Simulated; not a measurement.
# Bands of Bi₂Te₂Se along high-symmetry lines

Bi₂Te₂Se (space group R3̄m, No. 166), with a = 4.322 Å and c = 31.757 Å. The bands below were taken from an LDA calculation by the program (a plane-wave cutoff of 420 eV and 6 × 6 × 6 k-points). Dots are the computed points. Zero is the top of the valence band.

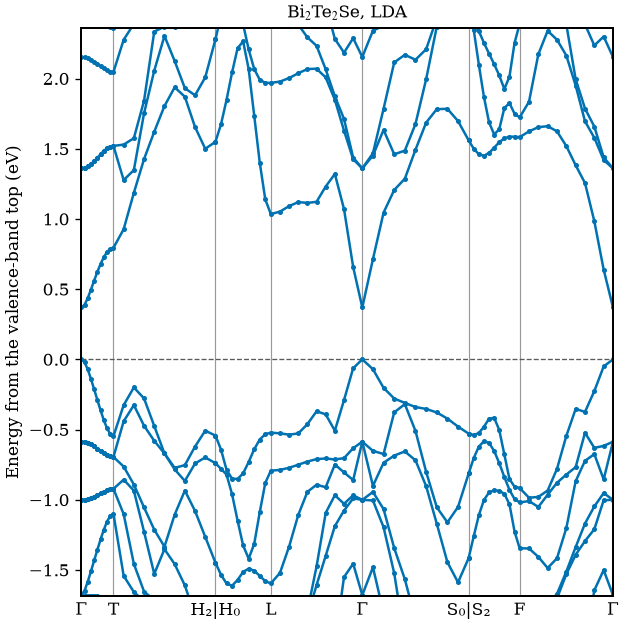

**Where on the path is the highest filled state?** At Γ.

**Where is the bottom of the conduction band?** At Γ.

**Is the gap on this path direct, and how large is it?** Direct, 0.37 eV.

The run leaves out spin–orbit coupling, which for Bi and Te splits and shifts bands noticeably.

Measured cost: 8.1 s on 1 × NVIDIA H100 80GB HBM3 (shared by up to 6 runs) with 3 threads of AMD EPYC 7R13 (Zen 3), shared host (SCF and bands, LDA, Bi2Te2Se, 5 atoms, k-mesh 6×6×6, cutoff 420 eV).
